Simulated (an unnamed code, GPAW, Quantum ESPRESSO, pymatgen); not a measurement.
## GePt: relaxed cells against the measured structure

The experiment: a structure determination of GePt (Acta Crystallographica B (24,1968-38,1982) 29 1991 1973; from the Crystallography Open Database) gives coordinates of symmetry Pnma and, in the standard setting, a = 5.7190 Å, b = 3.6970 Å, c = 6.0840 Å; the temperature isn't stated. Of 1 other database entry left by a screen for date, conditions and known doubts (one for each paper, copies merged, outliers from papers on other subjects dropped), 1 agrees within 0.3 % on the edges; its volume differs by +0.4 %. The paper may order the axes otherwise. The calculations give a static lattice, without the thermal and zero-point expansion that the measured cell holds, so a cell somewhat smaller than measured can be the better one. The base settings aren't converged: a denser mesh moves the PBE edges by up to 0.22 %. How near does each level of theory come, and at what cost?

Program: the unnamed code. Level of theory: plane-wave DFT, scalar-relativistic, without spin-orbit coupling; levels PBE, PBEsol, r2SCAN, PBE-D3(BJ), PBE-D4 and r2SCAN+rVV10, program as each step says. Results are calculated unless marked as measured.

## 1. The structure

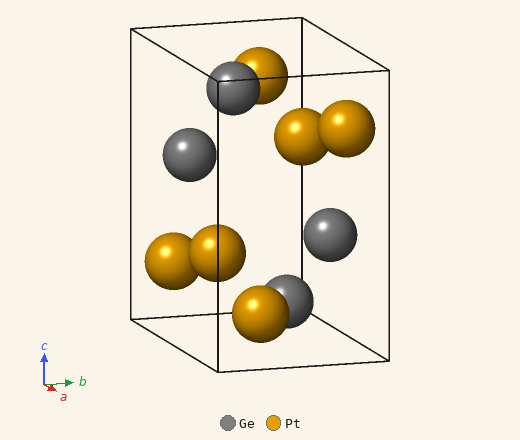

The cell as given, slightly off an axis (germanium grey, platinum orange). Some periodic images of atoms are drawn too.

Structure file:

```cif
data_structure
_symmetry_space_group_name_H-M 'P 1'
_symmetry_Int_Tables_number 1
_cell_length_a 5.7190
_cell_length_b 3.6970
_cell_length_c 6.0840
_cell_angle_alpha 90.000
_cell_angle_beta 90.000
_cell_angle_gamma 90.000
_cell_volume 128.63
loop_
_atom_site_label
_atom_site_type_symbol
_atom_site_fract_x
_atom_site_fract_y
_atom_site_fract_z
_atom_site_occupancy
Ge1 Ge 0.18500 0.25000 0.59000 1
Ge2 Ge 0.31500 0.75000 0.09000 1
Ge3 Ge 0.68500 0.25000 0.91000 1
Ge4 Ge 0.81500 0.75000 0.41000 1
Pt5 Pt 0.99950 0.25000 0.19080 1
Pt6 Pt 0.50050 0.75000 0.69080 1
Pt7 Pt 0.49950 0.25000 0.30920 1
Pt8 Pt 0.00050 0.75000 0.80920 1
```

## 2. PBE, the base run

The work starts with PBE at the base settings of this series. The cutoff is 420 eV.

The input, input.yaml:

```yaml
crystal:
  lattice:
    - [5.719, 0.0, 0.0]
    - [0.0, 3.697, 0.0]
    - [0.0, 0.0, 6.084]
  atoms:
    - { symbol: Ge, position: [0.185, 0.25, 0.59] }
    - { symbol: Ge, position: [0.315, 0.75, 0.09] }
    - { symbol: Ge, position: [0.685, 0.25, 0.91] }
    - { symbol: Ge, position: [0.815, 0.75, 0.41] }
    - { symbol: Pt, position: [0.9995, 0.25, 0.1908] }
    - { symbol: Pt, position: [0.5005, 0.75, 0.6908] }
    - { symbol: Pt, position: [0.4995, 0.25, 0.3092] }
    - { symbol: Pt, position: [0.0005, 0.75, 0.8092] }
kpoints:
  mp_grid: { grid: [6, 9, 6] }
scf:
  occupations: { method: fermi_dirac, width: 0.05 }
hamiltonian:
  xc: pbe
  pseudopotentials: { kind: paw, paw: { folder: soft_1 } }
relax:
  f_tol: 0.01
  max_steps: 60
  cell: { stress_tol: 0.02 }
output:
  forces: true
  stress: true
  write_density: true
  write_potential: true
  elf: true
  volumetric_format: npy
```

Launch:

```sh
dft run input.yaml --threads 4 --pin off --max-ram 16384MiB --backend cpu --events-out ev --progress --plain --runs-dir out
```

Numbers of over 12 decimals in the logs are rounded to 6 here.

Log:

```text
Engine: dft, aarch64-unknown-linux-gnu
Pseudopotentials: kind: paw
Pseudopotential: Ge, paw, valence charge 14, recommended cutoff 420 eV (normal), soft_1/Ge.paw
Pseudopotential: Pt, paw, valence charge 18, recommended cutoff 420 eV (normal), soft_1/Pt.paw
Functional definition: PBE
  parameter kappa = 0.804
  parameter beta = 0.066725
  exchange = pbe_x(kappa = kappa, mu = beta*pi^2/3)
  correlation = pbe_c(beta = beta)
Crystal: 8 atoms, lattice volume = 128.635 Å³
Basis set: ecut = 420 eV, 2527 PW (Γ), exchange–correlation on 80×50×90 points (8 copies of the dense FFT grid, shifted against one another)
Bands: 77, of which v1, the nominal top of the filled ones, is band 64 counted from 1 (63 counted from 0)
Symmetry: 8 space group operations
Space group: Pnma (ITA 62), of the structure as read, at distance tolerance 5.0e-5 Å
k-points: 80 of 324
Non-local potential: Ge, projectors of the file, l = 0: 2, l = 1: 2, l = 2: 3, l = 3: 1
Non-local potential: Pt, projectors of the file, l = 0: 3, l = 1: 2, l = 2: 2, l = 3: 1
PAW form: soft (Blöchl's): semilocal exchange-correlation on the pseudo side does not see the compensation charge
PAW one-centre angular grid: Ge, 590 points (default); XC on 64 Gauss nodes
PAW one-centre angular grid: Pt, 590 points (default); XC on 64 Gauss nodes
Initial density: superposition of atomic densities (chi_scale 0.1, normalization cell, long waves kept (reshape's long-wave potential 0.00 eV rms))
Initial wavefunctions: pseudopotential atomic-orbital guess
Functional: x = pbe(κ = 0.804, μ = 0.219515), c = pbe(β = 0.066725)
SCF iter   1: F=—  HF=-67286.227507 eV  |F-HF|=—  |Δ(HF+E_count)|=         —  Δρ=1.03e-1  dr2=1.80e1  ethr=3.10e-3  ⟨swp⟩=5.7  Hψ=20131  notcnv=0  defer=47
preconditioner: auto → Kerker (q_TF=auto, 2.726 Å⁻¹)  [metal: Δε(μ)=0.066 eV  Ē_g=17.683 eV  σ=0.050 eV  W_gap=0.32  n_scr=42 (ndim 8)  ℏωp=32.1 eV  f_vac=0.000  D(μ)=2.36/eV (n_scr^D=10)]
SCF iter   2: F=—  HF=-67283.360718 eV  |F-HF|=—  |Δ(HF+E_count)|=    2.87e0  Δρ=5.25e-2  dr2=4.80e0  ethr=3.10e-3  ⟨swp⟩=2.0  Hψ=9356  notcnv=0  defer=313
SCF iter   3: F=—  HF=-67282.398565 eV  |F-HF|=—  |Δ(HF+E_count)|=   9.62e-1  Δρ=8.72e-3  dr2=1.09e-1  ethr=3.10e-3  ⟨swp⟩=2.0  Hψ=8422  notcnv=0  defer=313
SCF iter   4: F=—  HF=-67282.381402 eV  |F-HF|=—  |Δ(HF+E_count)|=   1.72e-2  Δρ=2.72e-3  dr2=9.52e-3  ethr=8.48e-5  ⟨swp⟩=2.0  Hψ=11635  notcnv=0  defer=369
SCF iter   5: F=—  HF=-67282.371194 eV  |F-HF|=—  |Δ(HF+E_count)|=   1.02e-2  Δρ=1.03e-3  dr2=1.94e-3  ethr=7.44e-6  ⟨swp⟩=2.1  Hψ=8860  notcnv=0  defer=369
SCF iter   6: F=—  HF=-67282.371040 eV  |F-HF|=—  |Δ(HF+E_count)|=   1.54e-4  Δρ=2.59e-4  dr2=1.18e-4  ethr=1.51e-6  ⟨swp⟩=2.0  Hψ=8027  notcnv=0  defer=369
SCF iter   7: F=—  HF=-67282.371019 eV  |F-HF|=—  |Δ(HF+E_count)|=   2.09e-5  Δρ=6.14e-5  dr2=4.88e-6  ethr=9.25e-8  ⟨swp⟩=3.0  Hψ=10908  notcnv=0  defer=369
SCF iter   8: F=—  HF=-67282.370991 eV  |F-HF|=—  |Δ(HF+E_count)|=   2.80e-5  Δρ=1.47e-5  dr2=3.60e-7  ethr=3.81e-9  ⟨swp⟩=2.0  Hψ=8012  notcnv=0  defer=369
SCF iter   9: F=-67282.370991 eV  HF=-67282.370991 eV  |F-HF|=8.00e-10  |Δ(HF+E_count)|=   1.00e-7  Δρ=4.01e-6  dr2=2.19e-8  ethr=7.81e-11  ⟨swp⟩=7.7  Hψ=33589  notcnv=0
SCF 1 converged in 9 iterations: F = -67282.370991 eV  dr2 = 2.19e-8
  greatest PAW one-centre occupation: 1.000 electrons in one spin orbital (limit 2), on the Pt atom at site 7 (counted from 0), in its partial waves of l = 0
relax step   1: F+E_penalty+E_count = -67282.37099113 eV  Δ(F+E_penalty+E_count) = +0.000e0 eV  max|allowed force component| = 8.040e-2 eV/Å  Δτ_max = 0.0000 Å  P = +8.337 GPa  Ω = 128.635 Å³  (9 SCF iters, dr2 threshold 1.00e-7 eV, accepted)
[... from here on, the SCF cycles and remarks between the steps are left out ...]
relax step   2: F+E_penalty+E_count = -67282.44398049 eV  Δ(F+E_penalty+E_count) = -7.299e-2 eV  max|allowed force component| = 8.850e-2 eV/Å  Δτ_max = 0.0482 Å  P = -4.462 GPa  Ω = 140.022 Å³  energy of the carried Pulay correction = -5.626e-3 eV  (7 SCF iters, dr2 threshold 8.00e-7 eV, accepted)
relax step   3: F+E_penalty+E_count = -67282.52395704 eV  Δ(F+E_penalty+E_count) = -7.998e-2 eV  max|allowed force component| = 3.285e-2 eV/Å  Δτ_max = 0.0259 Å  P = -0.482 GPa  Ω = 135.625 Å³  energy of the carried Pulay correction = -3.511e-3 eV  (6 SCF iters, dr2 threshold 8.00e-7 eV, accepted)
relax step   4: F+E_penalty+E_count = -67282.52557217 eV  Δ(F+E_penalty+E_count) = -1.615e-3 eV  max|allowed force component| = 1.304e-2 eV/Å  Δτ_max = 0.0061 Å  P = +0.086 GPa  Ω = 135.019 Å³  energy of the carried Pulay correction = -3.214e-3 eV  (6 SCF iters, dr2 threshold 7.20e-7 eV, accepted)
relax step   5: F+E_penalty+E_count = -67282.52563248 eV  Δ(F+E_penalty+E_count) = -6.030e-5 eV  max|allowed force component| = 9.242e-3 eV/Å  Δτ_max = 0.0041 Å  P = +0.005 GPa  Ω = 135.057 Å³  energy of the carried Pulay correction = -3.232e-3 eV  (6 SCF iters, dr2 threshold 2.79e-8 eV, accepted)
relax step   6: F+E_penalty+E_count = -67282.52861674 eV  Δ(F+E_penalty+E_count) = -2.984e-3 eV  max|allowed force component| = 9.161e-3 eV/Å  Δτ_max = 0.0000 Å  P = -0.008 GPa  Ω = 135.057 Å³  stress off target by 3.08e-2 GPa  SCF on the basis re-selected at this cell (its energy is not comparable with the rows above)  (8 SCF iters)
relax step   7: F+E_penalty+E_count = -67282.52864680 eV  Δ(F+E_penalty+E_count) = -3.005e-5 eV  max|allowed force component| = 3.619e-4 eV/Å  Δτ_max = 0.0015 Å  P = -0.001 GPa  Ω = 135.056 Å³  energy of the carried Pulay correction = +3.583e-7 eV  (6 SCF iters, dr2 threshold 2.38e-9 eV, accepted)
relax step   8: F+E_penalty+E_count = -67282.52864859 eV  Δ(F+E_penalty+E_count) = -1.798e-6 eV  max|allowed force component| = 3.600e-4 eV/Å  Δτ_max = 0.0000 Å  P = -0.001 GPa  Ω = 135.056 Å³  stress off target by 3.60e-3 GPa  SCF on the basis re-selected at this cell (its energy is not comparable with the rows above)  (8 SCF iters)
basis re-selected at this cell: Δ(F+E_penalty+E_count) = -1.798e-6 eV, ΔP = -0.000 GPa vs the last step (what re-selecting the basis moved, of the pressure what is left beyond the Pulay correction that the steps carried, after the strain that the cell walked since its last selection, with what the two solves' SCF thresholds leave and, on support functions, any second-order correction that the steps lacked; it is no m [...]
SCF converged after 8 iterations
Free energy (F): -67282.528649 eV
Harris-Foulkes:  -67282.528649 eV  (|F-HF|=1.46e-11)
Internal energy: -67282.511747 eV  (E = F + TS)
E sigma→0 (E₀):  -67282.520198 eV
Entropy (-TS):   -0.016901 eV (-2.113 meV/atom)
Fermi energy:    16.884112 eV
--- Per-component energies (eV) ---
  E_band       = -1175.323222
  E_kinetic    = 2760.882049
  E_local      = -14368.188421  (includes V_loc(G=0)·N_el)
  E_nonlocal   = 1685.994573
  E_hartree    = 6267.062941
  E_xc         = -1217.565648
  E_vxc        = -1348.381087  (∫ρ·V_xc dr)
  E_paw        = -45991.161545  (= ΣΔE_a)
  E_vpaw       = -2439.760759  (= ΣTr[D̂ρ^β])
  E_aug_tail   = 0.004538  (compensation charges beyond the density's cutoff)
  E_ewald      = -16419.540234
  E_smearing   = -0.016901  (= −TS)
  E_closure    = -0.000000  (closes the sum)
  Σ components = -67282.528649   (vs F -67282.528649, Δ=0.00e0)
--- Forces (eV/Å), atoms counted from 1 ---
  atom   1  Ge     0.00036002    -0.00000000    -0.00014132
  atom   2  Ge    -0.00036002    -0.00000000    -0.00014132
  atom   3  Ge     0.00036002    -0.00000000     0.00014132
  atom   4  Ge    -0.00036002     0.00000000     0.00014132
  atom   5  Pt    -0.00035603     0.00000000    -0.00024420
  atom   6  Pt     0.00035603     0.00000000    -0.00024420
  atom   7  Pt    -0.00035603     0.00000000     0.00024420
  atom   8  Pt     0.00035603     0.00000000     0.00024420
  max |Σ_I F_I| component: 8.67e-18 eV/Å
--- Stress (GPa, compression-positive) ---
       -0.001979       0.000000       0.000000
        0.000000       0.001149       0.000000
        0.000000       0.000000      -0.003605
  P = ⅓ Tr σ = -0.0015 GPa (-0.015 kbar)
--- Band table (eV; the first three rows and the last of 80) ---
  k-point 0: bands = [... 60 lower, 14.5293, 15.5144, 15.5920, 15.9877, 17.5406, 17.6726, 19.8597, 20.0901, ... 9 higher]
  k-point 1: bands = [... 60 lower, 15.0376, 15.2957, 16.0256, 16.0811, 17.7957, 17.7993, 19.5936, 19.6297, ... 9 higher]
  k-point 2: bands = [... 60 lower, 14.7590, 15.3390, 16.2765, 16.9931, 17.7883, 18.1538, 18.9105, 19.0758, ... 9 higher]
  k-point 79: bands = [... 60 lower, 14.5848, 14.5848, 14.6803, 14.6803, 18.8116, 18.8116, 19.4363, 19.4363, ... 9 higher]
--- Relaxed structure (6 steps of the walk, 6 accepted, 2 SCFs on fresh bases) ---
  F+E_penalty+E_count = -67282.52864859 eV   max|allowed force component| = 3.600e-4 eV/Å   (the final SCF, on the basis selected at the relaxed cell)
  cell:  # Å, volume = 135.0561 Å³
    - [5.824229, 0.0, 0.0]
    - [0.0, 3.749040, 0.0]
    - [0.0, 0.0, 6.185225]
  atoms:
    - { symbol: Ge, position: [0.186701, 0.25, 0.588025] }
    - { symbol: Ge, position: [0.313299, 0.750000, 0.088025] }
    - { symbol: Ge, position: [0.686701, 0.25, 0.911975] }
    - { symbol: Ge, position: [0.813299, 0.750000, 0.411975] }
    - { symbol: Pt, position: [0.997857, 0.25, 0.192715] }
    - { symbol: Pt, position: [0.502143, 0.750000, 0.692715] }
    - { symbol: Pt, position: [0.497857, 0.25, 0.307285] }
    - { symbol: Pt, position: [0.00214343, 0.750000, 0.807285] }
```

It took 2.1 min on 4 threads of Arm Neoverse V1, shared host; peak memory 1 GiB.

Relaxation path:

| step | energy less that of the first step (eV) | largest force component (eV/Å) | pressure (GPa) | volume (Å³) |
| --- | --- | --- | --- | --- |
| 1 | 0.0000 | 0.0804 | 8.34 | 128.63 |
| 2 | -0.0730 | 0.0885 | -4.46 | 140.02 |
| 3 | -0.1530 | 0.0329 | -0.48 | 135.62 |
| 4 | -0.1546 | 0.0130 | 0.09 | 135.02 |
| 5 | -0.1546 | 0.0092 | 0.00 | 135.06 |
| 6* | -0.1576 | 0.0092 | -0.01 | 135.06 |
| 7 | -0.1577 | 0.0004 | 0.00 | 135.06 |
| 8* | -0.1577 | 0.0004 | 0.00 | 135.06 |

Relaxation steps marked * repeat the geometry before them on a plane-wave basis chosen anew for their cell, so energy and pressure can jump there.

Forces are held to the 8 operations that the run works with; a distortion that breaks them can't arise in this run.

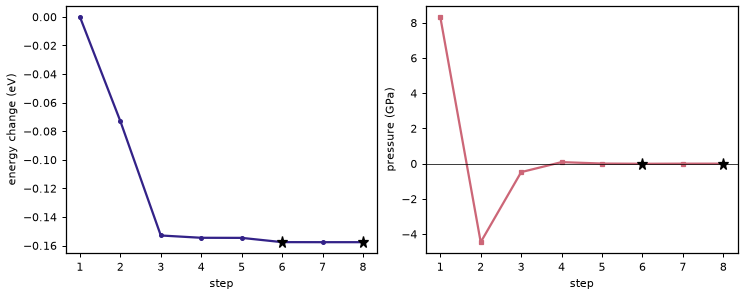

Energy and pressure along the relaxation. Stars mark steps on a basis chosen anew.

| conventional cell, symmetrised | before | after | change |
| --- | --- | --- | --- |
| a (Å) | 5.719 | 5.824 | +1.8 % |
| b (Å) | 3.697 | 3.749 | +1.4 % |
| c (Å) | 6.084 | 6.185 | +1.7 % |
| volume (Å³/atom) | 16.08 | 16.88 | +5.0 % |

The atoms that moved most (Å, as changes of fractional coordinates times the final cell):

| atom | dx | dy | dz | length |
| --- | --- | --- | --- | --- |
| Ge1 | 0.010 | 0.000 | -0.012 | 0.016 |
| Ge2 | -0.010 | 0.000 | -0.012 | 0.016 |
| Ge4 | -0.010 | 0.000 | 0.012 | 0.016 |
| Ge3 | 0.010 | 0.000 | 0.012 | 0.016 |
| Pt7 | -0.010 | 0.000 | -0.012 | 0.015 |
| Pt6 | 0.010 | 0.000 | 0.012 | 0.015 |
| Pt8 | 0.010 | 0.000 | -0.012 | 0.015 |
| Pt5 | -0.010 | 0.000 | 0.012 | 0.015 |

The relaxed structure:

```xyz
8
Lattice="5.8242 0.0000 0.0000 0.0000 3.7490 0.0000 0.0000 0.0000 6.1852" Properties=species:S:1:pos:R:3 pbc="T T T"
Ge    1.0874    0.9373    3.6371
Ge    1.8247    2.8118    0.5445
Ge    3.9995    0.9373    5.6408
Ge    4.7368    2.8118    2.5482
Pt    5.8117    0.9373    1.1920
Pt    2.9246    2.8118    4.2846
Pt    2.8996    0.9373    1.9006
Pt    0.0125    2.8118    4.9932
```

Conventional cell: a = 5.8242 Å (+1.84 %), b = 3.7490 Å (+1.41 %), c = 6.1852 Å (+1.66 %); volume 16.882 Å³ an atom.

PBE: volume error +5.0 %.

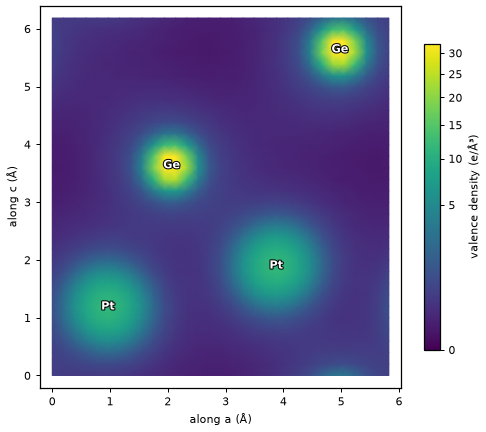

Valence density in the ac plane at fractional y = 0.250, with atoms of Ge and Pt within 0.2 Å of it. It is the smooth field of the valence electrons, not physical close to the nuclei. The map starts off the cell's origin, so that atoms lie inside it. The colour scale is stretched toward low values.

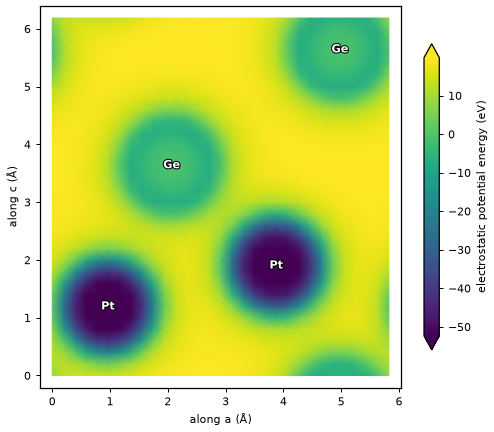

Electrostatic potential energy in the ac plane at fractional y = 0.250, with atoms of Ge and Pt within 0.2 Å of it. With pseudopotentials it is smooth inside the atoms' cores, unlike the true potential. The map starts off the cell's origin, so that atoms lie inside it.

## 3. PBEsol

PBEsol was built with lattice constants of solids in mind.

input.yaml: that of step 2 with these lines changed.

```diff
@@ -19,4 +19,4 @@
 hamiltonian:
-  xc: pbe
-  pseudopotentials: { kind: paw, paw: { folder: soft_1 } }
+  xc: pbesol
+  pseudopotentials: { kind: paw, paw: { folder: soft_1 }, xc_functional: pbe }
 relax:
@@ -28,5 +28 @@
   stress: true
-  write_density: true
-  write_potential: true
-  elf: true
-  volumetric_format: npy
```

Log:

```text
[...]
Crystal: 8 atoms, lattice volume = 128.635 Å³
Basis set: ecut = 420 eV, 2527 PW (Γ), exchange–correlation on 80×50×90 points (8 copies of the dense FFT grid, shifted against one another)
Bands: 77, of which v1, the nominal top of the filled ones, is band 64 counted from 1 (63 counted from 0)
Symmetry: 8 space group operations
[...]
k-points: 80 of 324
[...]
atoms:
    - { symbol: Ge, position: [0.185054, 0.250000, 0.588440] }
    - { symbol: Ge, position: [0.314946, 0.750000, 0.088440] }
    - { symbol: Ge, position: [0.685054, 0.250000, 0.911560] }
    - { symbol: Ge, position: [0.814946, 0.750000, 0.411560] }
    - { symbol: Pt, position: [1.000319, 0.250000, 0.191097] }
    - { symbol: Pt, position: [0.499681, 0.750000, 0.691097] }
    - { symbol: Pt, position: [0.500319, 0.250000, 0.308903] }
    - { symbol: Pt, position: [-0.000318738, 0.750000, 0.808903] }
[key lines of the parts left out:]
SCF converged after 6 iterations
Free energy (F): -66559.609724 eV
Fermi energy:    17.723136 eV
P = ⅓ Tr σ = 0.0096 GPa (0.096 kbar)
```

The job ended after 70 s (4 threads; peak memory 0.98 GiB; 4.5 min of CPU time).

The PAW files were generated with PBE; the program regenerates their frozen core and local potential for this functional.

Conventional cell: a = 5.7348 Å (+0.28 %), b = 3.7055 Å (+0.23 %), c = 6.0914 Å (+0.12 %); volume 16.180 Å³ an atom.

PBEsol: volume error +0.6 %, against +5.0 % for PBE; the edges move by 1.53 % at most.

## 4. r2SCAN

One rung up, r2SCAN tells covalent, metallic and weak bonds apart. The cutoff is 500 eV.

input.yaml: that of step 3 with these lines changed.

```diff
@@ -19,4 +19,4 @@
 hamiltonian:
-  xc: pbesol
-  pseudopotentials: { kind: paw, paw: { folder: soft_1 }, xc_functional: pbe }
+  xc: r2scan
+  pseudopotentials: { kind: paw, paw: { folder: soft_1 } }
 relax:
```

Log:

```text
[...]
Crystal: 8 atoms, lattice volume = 128.635 Å³
Basis set: ecut = 500 eV, 3251 PW (Γ), exchange–correlation on 180×108×180 points (64 copies of the dense FFT grid, shifted against one another)
Bands: 77, of which v1, the nominal top of the filled ones, is band 64 counted from 1 (63 counted from 0)
Symmetry: 8 space group operations
[...]
k-points: 80 of 324
[...]
atoms:
    - { symbol: Ge, position: [0.187020, 0.25, 0.587047] }
    - { symbol: Ge, position: [0.312980, 0.750000, 0.087047] }
    - { symbol: Ge, position: [0.687020, 0.25, 0.912953] }
    - { symbol: Ge, position: [0.812980, 0.750000, 0.412953] }
    - { symbol: Pt, position: [0.996461, 0.25, 0.193592] }
    - { symbol: Pt, position: [0.503539, 0.750000, 0.693592] }
    - { symbol: Pt, position: [0.496461, 0.25, 0.306408] }
    - { symbol: Pt, position: [0.0035388, 0.750000, 0.806408] }
[key lines of the parts left out:]
SCF converged after 7 iterations
Free energy (F): -67368.427684 eV
Fermi energy:    17.429747 eV
P = ⅓ Tr σ = 0.0086 GPa (0.086 kbar)
```

Run time: 2.9 min. Hardware: 4 threads; peak memory 1.3 GiB; 12 min of CPU time.

The PAW files were generated with PBE; the program regenerates their frozen core for this functional.

Conventional cell: a = 5.7700 Å (+0.89 %), b = 3.7101 Å (+0.35 %), c = 6.1358 Å (+0.85 %); volume 16.419 Å³ an atom.

r2SCAN: volume error +2.1 %, against +5.0 % for PBE; the edges move by 1.04 % at most.

## 5. PBE-D3(BJ)

A dispersion term is added to PBE, to see how much it pulls the cell in.

input.yaml: that of step 4 with these lines changed.

```diff
@@ -19,4 +19,5 @@
 hamiltonian:
-  xc: r2scan
+  xc: pbe
   pseudopotentials: { kind: paw, paw: { folder: soft_1 } }
+  dispersion: d3bj
 relax:
```

Log:

```text
[...]
Crystal: 8 atoms, lattice volume = 128.635 Å³
Basis set: ecut = 420 eV, 2527 PW (Γ), exchange–correlation on 80×50×90 points (8 copies of the dense FFT grid, shifted against one another)
Bands: 77, of which v1, the nominal top of the filled ones, is band 64 counted from 1 (63 counted from 0)
Symmetry: 8 space group operations
[...]
k-points: 80 of 324
[...]
- [0.0, 0.0, 6.109501]
  atoms:
    - { symbol: Ge, position: [0.184360, 0.25, 0.587495] }
    - { symbol: Ge, position: [0.315640, 0.75, 0.087495] }
    - { symbol: Ge, position: [0.684360, 0.25, 0.912505] }
    - { symbol: Ge, position: [0.815640, 0.75, 0.412505] }
    - { symbol: Pt, position: [1.001383, 0.25, 0.191230] }
    - { symbol: Pt, position: [0.498617, 0.75, 0.691230] }
    - { symbol: Pt, position: [0.501383, 0.25, 0.308770] }
    - { symbol: Pt, position: [-0.00138344, 0.75, 0.808770] }
[key lines of the parts left out:]
SCF converged after 4 iterations
Free energy (F): -67286.893761 eV
Fermi energy:    17.735373 eV
P = ⅓ Tr σ = 0.0010 GPa (0.010 kbar)
```

The job ended after 91 s (4 threads; peak memory 0.99 GiB; 6 min of CPU time).

Conventional cell: a = 5.7616 Å (+0.75 %), b = 3.7026 Å (+0.15 %), c = 6.1095 Å (+0.42 %); volume 16.292 Å³ an atom.

PBE-D3(BJ): volume error +1.3 %, against +5.0 % for PBE; the edges move by 1.24 % at most.

(Continued in part 2 of 2.)

[Logs are printed without paths, hosts, clocks, repeated set-up lines and the standing remarks that a program may print on its own settings, such as how far it seeks lower states.]

[Hosts, paths, dates, database ids (printed as entryN), source tags and the programs' standing remarks are cut or masked in the printed files.]

[Quantum ESPRESSO's closing line is left out.]

[This study's Quantum ESPRESSO runs used version 7.5.]
